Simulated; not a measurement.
# Bands, cutoff and cost in G0W0 for CuCl (Nantokite), part 2 of 2

How do accuracy and time trade against each other in G0W0 on CuCl (Nantokite)?

G0W0 on PBE, plane waves, PAW; PAW set soft_1. Known limits of the many-body steps: not at the basis limit; d shell near the gap, gap tends to lie low; coarse k mesh.

So far. Step 4 (253 empty bands, screening to 200 eV): Against the run with 6×6×6 mesh, 117 empty bands, screening to 120 eV, PAW set soft_1 files, the gap moves by −0.05 eV.

The database entry behind the starting cell differs from later determinations by our own check (0.1 to 0.3 % short, probably kX units), so it need not match the best structure at ambient conditions.

In doubt: one-shot GW on d or f shells is unsure (steps 2, 3, 4, 5, 6, 7), so the values of those runs are not to be relied on.

## (5) Changing the k mesh: 4×4×4 mesh, 117 empty bands, screening to 120 eV, PAW set soft_1 files

Only the mesh changes. It samples the long-range screening, which converges on its own terms. Bands and cutoff differ from the step before, so it is read against an earlier run that matches them.

Contents of input.yaml:

```yaml
crystal:
  lattice:
    - [0.0, 2.70285, 2.70285]
    - [2.70285, 0.0, 2.70285]
    - [2.70285, 2.70285, 0.0]
  atoms:
    - { symbol: Cu, position: [0.0, 0.0, 0.0] }
    - { symbol: Cl, position: [0.25, 0.25, 0.25] }
kpoints:
  mp_grid: { grid: [4, 4, 4] }
hamiltonian:
  xc: pbe
  pseudopotentials: { kind: paw, paw: { folder: soft_1 } }
scf:
  occupations: { method: fixed }
gw:
  n_empty_bands: 117
  ecut_chi: 120
  qp_bands: [v2, c2]
  qp_kpoints: band_edges
  screening: { model: contour_deformation }
```

Started as:

```sh
$ dft run input.yaml --threads 3 --pin off --max-ram 92160MiB --backend cuda --events-out ev --progress --plain --runs-dir out --devices 1 --max-vram 13GiB
```

Numbers of over 12 decimals in the logs are rounded to 6 here.

The log of the run:

```text
GPUs: using 1 of 1 available (devices: 1).
[...]
GPU FFT provider: cuFFT
GPU libraries: cuBLAS 13.8.2, cuFFT 12.4.0, cuSOLVER 12.3.4
Crystal: 2 atoms, lattice volume = 39.491 Å³
Basis set: ecut = 420 eV, 749 PW (Γ)
Bands: 17, of which v1, the nominal top of the filled ones, is band 13 counted from 1 (12 counted from 0)
Symmetry: 24 space group operations
[...]
k-points: 8 of 64 (time reversal used)
[...]
6    15     11.7412   -10.8976    -4.4116   -15.7530  0.6624    12.2589    12.1850  root
     7    12      6.1833   -46.1823     9.2200   -36.4493  0.5788     5.5452     5.6703  root ?
     7    13      6.5155   -44.6481     8.5791   -35.5554  0.5911     5.8744     6.0018  root ?
     7    14     12.3384   -10.5477    -3.7371   -14.4885  0.6634    12.5511    12.5420  root
     7    15     12.5049    -9.6989    -5.4432   -15.6656  0.6514    13.1860    13.0284  root ?
[key lines of the parts left out:]
SCF converged after 10 iterations
Free energy (F): -7705.424478 eV
Fermi energy:    7.305731 eV
```

It took 16 s on 1 × NVIDIA H100 80GB HBM3 (shared by 6 runs) with 3 threads of AMD EPYC 7R13 (Zen 3), shared host; peak memory 1 GiB; 10 s of CPU time.

Numbers from this step:

```yaml
bands_summed: 130
rpa_eps_infinity_on_this_mesh_eigenvalues: 13.29, 13.29, 13.29
plane_waves_in_the_screening_matrix: 113
g0w0_gap_on_the_mesh: 1.216 eV
k_of_the_valence_top: 0, 0, 0
k_of_the_conduction_bottom: 0, 0, 0
starting_gap_on_the_mesh: 0.5360 eV
least_direct_g0w0_gap_on_the_computed_points: 1.216 eV
```

Against the run with 6×6×6 mesh, 117 empty bands, screening to 120 eV, PAW set soft_1 files, the gap moves by −0.44 eV.

## (6) Changing the frequency model: 6×6×6 mesh, 117 empty bands, screening to 120 eV, plasmon pole, PAW set soft_1 files

A plasmon pole stands in for the full frequency dependence of the screening; this run shows what that costs in accuracy.

input.yaml, as its differences from that of step 5:

```diff
@@ -9,3 +9,3 @@
 kpoints:
-  mp_grid: { grid: [4, 4, 4] }
+  mp_grid: { grid: [6, 6, 6] }
 hamiltonian:
@@ -20,2 +20,2 @@
   qp_kpoints: band_edges
-  screening: { model: contour_deformation }
+  screening: { model: godby_needs }
```

The log of the run:

```text
GPUs: using 1 of 1 available (devices: 1).
[...]
GPU FFT provider: cuFFT
GPU libraries: cuBLAS 13.8.2, cuFFT 12.4.0, cuSOLVER 12.3.4
Crystal: 2 atoms, lattice volume = 39.491 Å³
Basis set: ecut = 420 eV, 749 PW (Γ)
Bands: 17, of which v1, the nominal top of the filled ones, is band 13 counted from 1 (12 counted from 0)
Symmetry: 24 space group operations
[...]
k-points: 16 of 216 (time reversal used)
[...]
1    15     13.4527    -6.7728    -4.5874   -11.9120  0.8150    14.0064    14.0044  root
[...]
12    12      6.1874   -44.2505     8.4182   -34.9663  0.7342     5.3147     5.3215  root
    12    13      6.1874   -44.2505     8.4182   -34.9663  0.7342     5.3147     5.3215  root
    12    14     10.7171   -10.8876    -3.1396   -14.2602  0.8163    10.9503    10.9499  root
    12    15     11.7349   -10.9217    -4.1071   -15.7500  0.8078    12.4593    12.4562  root
[key lines of the parts left out:]
SCF converged after 9 iterations
Free energy (F): -7705.437389 eV
Fermi energy:    7.295046 eV
```

Elapsed: 22 s, on 1 × NVIDIA H100 80GB HBM3 (shared by 6 runs) with 3 threads; peak memory 1.2 GiB; 22 s of CPU time.

This step gave:

```yaml
bands_summed: 130
plasmon_pole_fit_frequency: 30.13 eV
rpa_eps_infinity_on_this_mesh_eigenvalues: 7.183, 7.183, 7.183
plane_waves_in_the_screening_matrix: 113
g0w0_gap_on_the_mesh: 1.520 eV
k_of_the_valence_top: 0, 0, 0
k_of_the_conduction_bottom: 0, 0, 0
starting_gap_on_the_mesh: 0.5408 eV
least_direct_g0w0_gap_on_the_computed_points: 1.520 eV
```

Against the run with 6×6×6 mesh, 117 empty bands, screening to 120 eV, PAW set soft_1 files, the gap moves by −0.14 eV.

## (7) Changing the files: 6×6×6 mesh, 117 empty bands, screening to 120 eV, hard PAW files

Other atomic data (hard PAW) test the pseudisation: the cutoff goes from 420 to 700 eV, with the same valence electrons.

This step: G0W0 on PBE, plane waves, PAW.

input.yaml, the sections that differ from step 6:

```yaml
hamiltonian:
  xc: pbe
  pseudopotentials: { kind: paw, source: dft }
gw:
  n_empty_bands: 117
  ecut_chi: 120
  qp_bands: [v2, c2]
  qp_kpoints: band_edges
  screening: { model: contour_deformation }
# crystal, kpoints, scf: as in step 6
```

The log of the run:

```text
GPUs: using 1 of 1 available (devices: 1).
[...]
GPU FFT provider: cuFFT
GPU libraries: cuBLAS 13.8.2, cuFFT 12.4.0, cuSOLVER 12.3.4
Crystal: 2 atoms, lattice volume = 39.491 Å³
Basis set: ecut = 700 eV, 1639 PW (Γ)
Bands: 17, of which v1, the nominal top of the filled ones, is band 13 counted from 1 (12 counted from 0)
Symmetry: 24 space group operations
[...]
k-points: 16 of 216 (time reversal used)
[...]
9    15     12.1296    -9.3371    -4.2184   -14.3471  0.7129    12.7465    12.9214  root ?
    12    12      6.4614   -44.2462     8.3962   -34.9575  0.6160     5.7091     5.5688  root ?
    12    13      6.4614   -44.2462     8.3962   -34.9575  0.6160     5.7091     5.5688  root ?
    12    14     10.9926   -10.8712    -3.1559   -14.2473  0.7238    11.2219    11.2128  root
    12    15     12.0124   -10.9130    -4.0187   -15.7432  0.7097    12.6477    12.8239  root ?
[key lines of the parts left out:]
SCF converged after 10 iterations
Free energy (F): -7705.236890 eV
Fermi energy:    7.568055 eV
```

Elapsed: 19 s, on 1 × NVIDIA H100 80GB HBM3 (shared by 6 runs) with 3 threads; peak memory 1.2 GiB; 14 s of CPU time.

This step gave:

```yaml
bands_summed: 130
rpa_eps_infinity_on_this_mesh_eigenvalues: 7.140, 7.140, 7.140
plane_waves_in_the_screening_matrix: 113
g0w0_gap_on_the_mesh: 1.677 eV
k_of_the_valence_top: 0, 0, 0
k_of_the_conduction_bottom: 0, 0, 0
starting_gap_on_the_mesh: 0.5434 eV
least_direct_g0w0_gap_on_the_computed_points: 1.677 eV
```

Against the run with 6×6×6 mesh, 117 empty bands, screening to 120 eV, PAW set soft_1 files, the gap moves by +0.019 eV.

## (8) Side by side

Times are wall times on 1 × NVIDIA H100 80GB HBM3 (shared by 6 runs) with 3 threads of AMD EPYC 7R13 (Zen 3), shared host, good to a factor of about two.

| mesh | files | frequency | bands summed | cutoff (eV) | start (eV) | G0W0 (eV) | time | host memory (GiB) |
| --- | --- | --- | --- | --- | --- | --- | --- | --- |
| 6×6×6 | PAW set soft_1 | contour deformation | 54 | 60 | 0.541 | 2.021 | 10 s | 0.98 |
| 6×6×6 | PAW set soft_1 | contour deformation | 130 | 120 | 0.541 | 1.657 | 20 s | 1.1 |
| 6×6×6 | PAW set soft_1 | contour deformation | 266 | 200 | 0.541 | 1.608 | 24 s | 1.3 |
| 4×4×4 | PAW set soft_1 | contour deformation | 130 | 120 | 0.536 | 1.216 | 16 s | 1.0 |
| 6×6×6 | PAW set soft_1 | plasmon pole | 130 | 120 | 0.541 | 1.520 | 22 s | 1.2 |
| 6×6×6 | hard PAW | contour deformation | 130 | 120 | 0.543 | 1.677 | 19 s | 1.2 |

The parts of the quasiparticle energy at the two band edges (eV; QP = start + Σx + Σc − Vxc):

| run | edge | start | Σx | Σc | Vxc | Z | QP |
| --- | --- | --- | --- | --- | --- | --- | --- |
| 54 bands | valence top | 7.29 | -42.01 | 6.73 | -34.21 | 0.65 | 6.23 |
| 54 bands | conduction bottom | 7.84 | -7.45 | -3.89 | -11.76 | 0.74 | 8.25 |
| 130 bands | valence top | 7.29 | -42.01 | 6.95 | -34.21 | 0.65 | 6.46 |
| 130 bands | conduction bottom | 7.84 | -7.45 | -4.03 | -11.76 | 0.73 | 8.11 |
| 266 bands | valence top | 7.29 | -42.01 | 6.91 | -34.21 | 0.65 | 6.41 |
| 266 bands | conduction bottom | 7.84 | -7.45 | -4.12 | -11.76 | 0.73 | 8.02 |

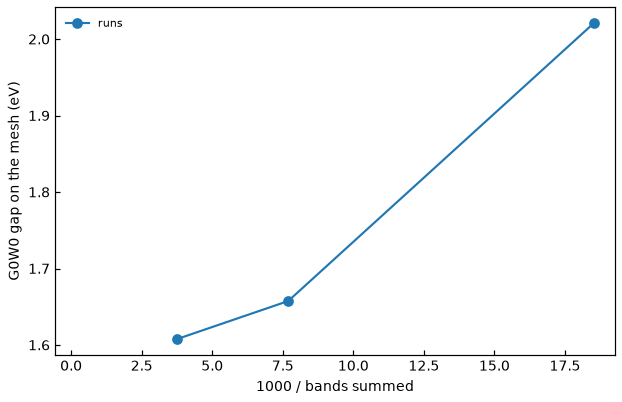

The gap against one over the number of bands.

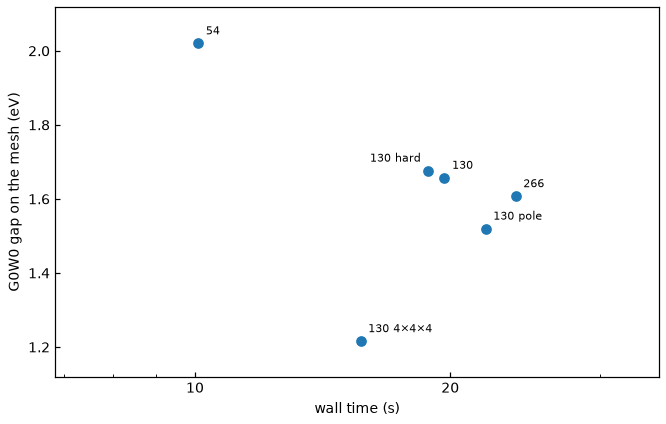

Result against wall time.

## (9) What came out

```yaml
54_bands_60_ev: 2.021 eV
130_bands_120_ev: 1.657 eV
266_bands_200_ev: 1.608 eV
mesh_and_start: 6×6×6, PBE
```

**Reading.** From 54 to 266 bands the gap moves by −0.41 eV while the time grows 2.4-fold. Σc changes by +0.18 eV at the valence top and −0.23 eV at the conduction bottom, so both edges matter. On the 4×4×4 mesh in place of 6×6×6 the gap differs by −0.44 eV, of which −0.005 eV is already in the start. The plasmon-pole model gives −0.14 eV against contour deformation, 12 % of the correction, and saved no time in this program. Hard PAW files move the gap by +0.02 eV at equal bands and cutoff, +0.003 eV of it in the start. The 6×6×6 mesh is coarse for this cell (its supercell is 23 Å along the shortest edge). The RPA ε∞ on it, from the PBE start, is 7.16; such meshes misread the long-range screening, most where the gap is narrow. A d shell, filled or nearly so, lies near the gap. One-shot GW converges very slowly in bands there, not always from below, and on a semilocal start the gap tends to come out low; starts rich in exact exchange can overshoot instead. The program marks a band-edge row as in doubt, so the gap is less sure than its digits.

[Paths, hosts, dates, memory and timing lines, banners, echoed tables and standing remarks are left out of the program output.]

[Logs are printed without paths, hosts, clocks, repeated set-up lines and the standing remarks that a program may print on its own settings, such as how far it seeks lower states.]

[Runs of the session that timed out or met a known fault of the program may be left out.]

[Cells called generated may have been cut or substituted from an entry of the Crystallography Open Database or the Materials Project.]

[Hosts, paths, dates, database ids (printed as entryN), source tags and the programs' standing remarks are cut or masked in the printed files.]
